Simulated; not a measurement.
CoSi: single-point calculation

System: CoSi (P2₁3, 8 atoms in the cell).
Method: DFT LDA, scalar-relativistic, plane waves, PAW, no spin polarisation.

The structure derives from an entry of the Crystallography Open Database. Figures and captions count atoms from 1; the log counts them from 0 in places.

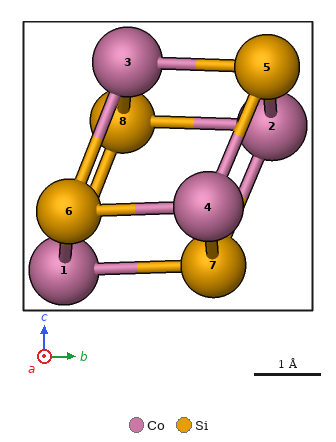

**Figure 1.** The input geometry (ball-and-stick view of the cell of the calculation, along the a axis; atoms are numbered from 1 in the order of the input). Near neighbours in the crystal (not all of them lie inside the picture): Co has 7 Si at 2.28 to 2.47 Å; Si has 7 Co at 2.28 to 2.47 Å.

Input:
```yaml
crystal:
  lattice:
    - [4.438, 0.0, 0.0]
    - [0.0, 4.438, 0.0]
    - [0.0, 0.0, 4.438]
  atoms:
    - { symbol: Co, position: [0.14, 0.14, 0.14] }
    - { symbol: Co, position: [0.36, 0.86, 0.64] }
    - { symbol: Co, position: [0.64, 0.36, 0.86] }
    - { symbol: Co, position: [0.86, 0.64, 0.36] }
    - { symbol: Si, position: [0.843, 0.843, 0.843] }
    - { symbol: Si, position: [0.657, 0.157, 0.343] }
    - { symbol: Si, position: [0.343, 0.657, 0.157] }
    - { symbol: Si, position: [0.157, 0.343, 0.657] }
basis:
  ecutwfc: 420
kpoints:
  mp_grid: { grid: [4, 4, 4] }
hamiltonian:
  xc: lda
scf:
  occupations: { method: gaussian, width: 0.1 }
output:
  forces: true
  stress: true
  eigenvalues: true
```

Hardware: 2 threads of Intel Xeon @ 2.70GHz, 189 GiB of memory available, shared host.

Launched with:
```bash
dft run input.yaml --threads 2 --pin off --max-ram 5120MiB --backend cpu --events-out ev --progress --plain --runs-dir out
```

Log:
```
Engine: dft, x86_64-unknown-linux-gnu
Pseudopotentials: kind: paw
Pseudopotential: Co, paw, valence charge 17, recommended cutoff 420 eV (normal), Co.paw
Pseudopotential: Si, paw, valence charge 4, recommended cutoff 420 eV (normal), Si.paw
Functional definition: SPW92
  exchange = slater_x
  correlation = pw_c
Crystal: 8 atoms, lattice volume = 87.410 Å³
Basis set: ecut = 420 eV, 1743 PW (Γ)
Bands: 51, of which v1, the nominal top of the filled ones, is band 42 counted from 1 (41 counted from 0)
Symmetry: 12 space group operations
Space group: P213 (ITA 198), of the structure as read, at distance tolerance 4.4e-5 Å
k-points: 11 of 64 (time reversal used)
Non-local potential: Co, projectors of the file, l = 0: 3, l = 1: 2, l = 2: 3, l = 3: 1
Non-local potential: Si, projectors of the file, l = 0: 2, l = 1: 2, l = 2: 2
PAW form: soft (Blöchl's): semilocal exchange-correlation on the pseudo side does not see the compensation charge
PAW frozen core: Co, regenerated for the run's functional, and the local potential with it (the file was generated under x = pbe(κ = 0.804, μ = 0.2195149727645171), c = pbe(β = 0.06672455060314922))
PAW frozen core: Si, regenerated for the run's functional, and the local potential with it (the file was generated under x = pbe(κ = 0.804, μ = 0.2195149727645171), c = pbe(β = 0.06672455060314922))
PAW one-centre angular grid: Co, 590 points (default); XC on 64 Gauss nodes
PAW one-centre angular grid: Si, 110 points (default); XC on 64 Gauss nodes
Initial density: superposition of atomic densities (neutral atoms: chi_scale 0, normalization atom), corrected by the library's trained network
Initial wavefunctions: pseudopotential atomic-orbital guess
Functional: x = slater, c = lda
SCF iter   1: F=—  HF=-22691.618816 eV  |F-HF|=—  |Δ(HF+E_count)|=         —  Δρ=1.16e-2  dr2=3.34e-2  ethr=1.77e-3  ⟨swp⟩=6.9  Hψ=2185  notcnv=0  defer=4
preconditioner: auto → Resta (q_TF=auto, 2.710 Å⁻¹)  ε∞=19.3  [insulator: Δε(μ)=0.287 eV  Ē_g=6.689 eV  σ=0.100 eV  W_gap=0.65  n_scr=26 (ndim 8)  ℏωp=28.6 eV  f_vac=0.000  D(μ)=1.69/eV (n_scr^D=6)  ε∞_Penn≈19.3]
SCF iter   2: F=—  HF=-22691.606531 eV  |F-HF|=—  |Δ(HF+E_count)|=   1.23e-2  Δρ=4.72e-3  dr2=7.54e-3  ethr=3.98e-5  ⟨swp⟩=2.0  Hψ=954  notcnv=0  defer=7
SCF iter   3: F=—  HF=-22691.604386 eV  |F-HF|=—  |Δ(HF+E_count)|=   2.15e-3  Δρ=1.21e-3  dr2=1.03e-3  ethr=8.98e-6  ⟨swp⟩=2.1  Hψ=999  notcnv=0  defer=4
automatic band count: iteration 3 solves 50 bands in place of 51: the levels show a gap, and the empty bands left out lie too high to hold charge; the band table lists the bands solved (type scf.n_extra_bands for more)
SCF iter   4: F=—  HF=-22691.604156 eV  |F-HF|=—  |Δ(HF+E_count)|=   2.30e-4  Δρ=2.18e-4  dr2=2.40e-5  ethr=1.23e-6  ⟨swp⟩=2.5  Hψ=784  notcnv=0  defer=4
SCF iter   5: F=—  HF=-22691.604141 eV  |F-HF|=—  |Δ(HF+E_count)|=   1.45e-5  Δρ=6.68e-5  dr2=2.07e-6  ethr=2.85e-8  ⟨swp⟩=2.0  Hψ=996  notcnv=0  defer=4
SCF iter   6: F=—  HF=-22691.604140 eV  |F-HF|=—  |Δ(HF+E_count)|=   5.54e-7  Δρ=2.37e-5  dr2=3.56e-7  ethr=2.47e-9  ⟨swp⟩=2.4  Hψ=874  notcnv=0  defer=4
SCF iter   7: F=-22691.604140 eV  HF=-22691.604140 eV  |F-HF|=4.44e-9  |Δ(HF+E_count)|=   6.05e-8  Δρ=3.52e-6  dr2=7.86e-9  ethr=1.19e-10  ⟨swp⟩=7.5  Hψ=2052  notcnv=0
SCF 1 converged in 7 iterations: F = -22691.604140 eV  dr2 = 7.86e-9
  greatest PAW one-centre occupation: 1.001 electrons in one spin orbital (limit 2), on the Co atom at site 2 (counted from 0), in its partial waves of l = 1
```

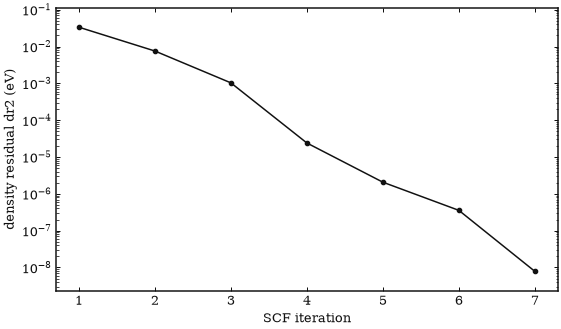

**Figure 2.** Convergence of the self-consistent field: density residual dr2 against the SCF iteration. The residual falls at every step.

```
SCF converged after 7 iterations
Free energy (F): -22691.604140 eV
Harris-Foulkes:  -22691.604140 eV  (|F-HF|=4.44e-9)
Internal energy: -22691.595801 eV  (E = F + TS)
E sigma→0 (E₀):  -22691.599971 eV
Entropy (-TS):   -0.008339 eV (-1.042 meV/atom)
Fermi energy:    16.299944 eV
--- Per-component energies (eV) ---
  E_band       = -964.335069
  E_kinetic    = 2011.066802
  E_local      = -14282.198647  (includes V_loc(G=0)·N_el)
  E_nonlocal   = 1948.745715
  E_hartree    = 6183.030696
  E_xc         = -862.686944
  E_vxc        = -1024.231940  (∫ρ·V_xc dr)
  E_paw        = -7762.411127  (= ΣΔE_a)
  E_vpaw       = -1983.779681  (= ΣTr[D̂ρ^β])
  E_aug_tail   = 0.000180  (compensation charges beyond the density's cutoff)
  E_ewald      = -9929.152802
  E_core_change = 2.010325  (= ΣΔE_core)
  E_smearing   = -0.008339  (= −TS)
  E_closure    = 0.000000  (closes the sum)
  Σ components = -22691.604140   (vs F -22691.604140, Δ=0.00e0)
--- Forces (eV/Å), atoms counted from 1 ---
  atom   1  Co     0.08385103     0.08385103     0.08385103
  atom   2  Co    -0.08385103    -0.08385103     0.08385103
  atom   3  Co     0.08385103    -0.08385103    -0.08385103
  atom   4  Co    -0.08385103     0.08385103    -0.08385103
  atom   5  Si    -0.07118353    -0.07118353    -0.07118353
  atom   6  Si     0.07118353     0.07118353    -0.07118353
  atom   7  Si    -0.07118353     0.07118353     0.07118353
  atom   8  Si     0.07118353    -0.07118353     0.07118353
  max |Σ_I F_I| component: 1.53e-16 eV/Å
--- Stress (GPa, compression-positive) ---
      -12.726508      -0.000000       0.000000
       -0.000000     -12.726508       0.000000
        0.000000       0.000000     -12.726508
  P = ⅓ Tr σ = -12.7265 GPa (-127.265 kbar)
--- Band table (eV; the first three rows and the last of 11) ---
  k-point 0: bands = ["-77.7488", "-77.7368", "-77.7368", "-77.7368", "-41.5428", "-41.5428", "-41.5428", "-41.4999", "-41.4702", "-41.4702", "-41.4702", "-41.4319", "-41.4319", "-41.4161", "-41.4161", "-41.4161", "2.6706", "8.1439", "8.1439", "8.1439", "10.8319", "10.8319", "10.8319", "12.5287", "12.5287", "12.5287", "13.0589", "13.1855", "13.1855", "13.4887", "13.4887", "13.4887", "13.9442", "13.9442", "13.9442", "15.3812", "15.3812", "15.3812", "15.5128", "15.5128", "16.2760", "16.2760", "16.2760", "18.7525", "18.7525", "18.7525", "19.2279", "19.2279", "19.8427", "19.8427"]
  k-point 1: bands = ["-77.7474", "-77.7399", "-77.7363", "-77.7353", "-41.5490", "-41.5449", "-41.5308", "-41.5045", "-41.4802", "-41.4751", "-41.4536", "-41.4307", "-41.4267", "-41.4204", "-41.4196", "-41.4153", "3.1318", "6.3797", "8.4271", "9.1501", "10.1863", "11.0589", "11.3640", "11.8363", "12.0605", "12.7010", "13.2735", "13.2991", "13.4570", "13.5060", "13.5578", "13.6157", "13.8554", "13.9583", "14.2925", "14.9733", "15.2068", "15.4068", "15.5211", "15.6323", "15.9597", "16.1054", "17.0293", "17.9168", "17.9508", "18.2073", "18.6684", "19.8101", "20.3075", "20.3259"]
  k-point 2: bands = ["-77.7440", "-77.7440", "-77.7355", "-77.7355", "-41.5486", "-41.5486", "-41.5165", "-41.5165", "-41.4812", "-41.4812", "-41.4366", "-41.4366", "-41.4237", "-41.4237", "-41.4190", "-41.4190", "4.4533", "4.4533", "9.1416", "9.1416", "10.5607", "10.5607", "11.2751", "11.2751", "12.6514", "12.6514", "13.1604", "13.1604", "13.4360", "13.4360", "13.5538", "13.5538", "14.0767", "14.0767", "14.5566", "14.5566", "15.2403", "15.2403", "15.6141", "15.6141", "15.8105", "15.8105", "17.2879", "17.2879", "17.7462", "17.7462", "20.5925", "20.5925", "20.6397", "20.6397"]
  k-point 10: bands = ["-77.7397", "-77.7397", "-77.7397", "-77.7397", "-41.5356", "-41.5356", "-41.5356", "-41.5356", "-41.4622", "-41.4622", "-41.4622", "-41.4622", "-41.4152", "-41.4152", "-41.4152", "-41.4152", "6.8905", "6.8905", "6.8905", "6.8905", "9.3749", "9.3749", "9.3749", "9.3749", "13.2496", "13.2496", "13.2496", "13.2496", "13.4182", "13.4182", "13.4182", "13.4182", "14.9355", "14.9355", "14.9355", "14.9355", "15.0581", "15.0581", "15.0581", "15.0581", "16.0657", "16.0657", "16.0657", "16.0657", "21.5651", "21.5651", "21.5651", "21.5651", "21.9754", "21.9754"]
```

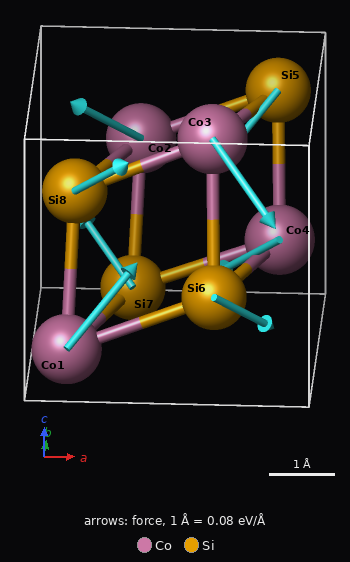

**Figure 3.** Forces on the atoms as teal arrows (ball-and-stick view of the cell of the calculation, seen at an oblique angle; atoms are numbered from 1 in the order of the input). The largest act on all 4 Co atoms (0.15 eV/Å); all 4 Si atoms (0.12 eV/Å). The geometry is not a stationary point of this energy.

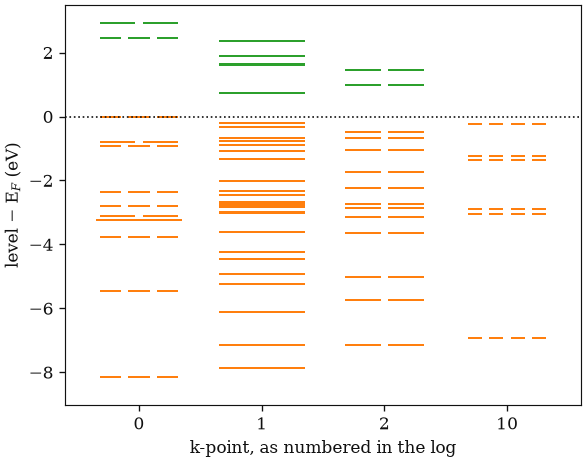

**Figure 4.** Kohn–Sham levels near the Fermi level (dotted) at the few k-points that the log prints; levels within 0.02 eV of each other stand side by side. The system is metallic on the full mesh.

Summary:

| quantity | value |
| --- | --- |
| outcome | converged |
| space group (tolerance 0.01 Å) | P2₁3 (198) |
| electrons treated | 84 |
| free energy | −22691.6041 eV |
| Fermi energy | 16.300 eV |
| gap on the k-point mesh | none (metallic) |
| pressure | −12.73 GPa |
| largest force (length of the vector) | 0.145 eV/Å |
| wall time | 2.4 s (CPU time 4.2 s) |
| peak memory | 0.36 GiB |

Remarks:

The run has no spin polarisation, so a magnetic state may lie lower. The cell is under a tension of 12.7 GPa at this level, so it is not at its equilibrium volume.
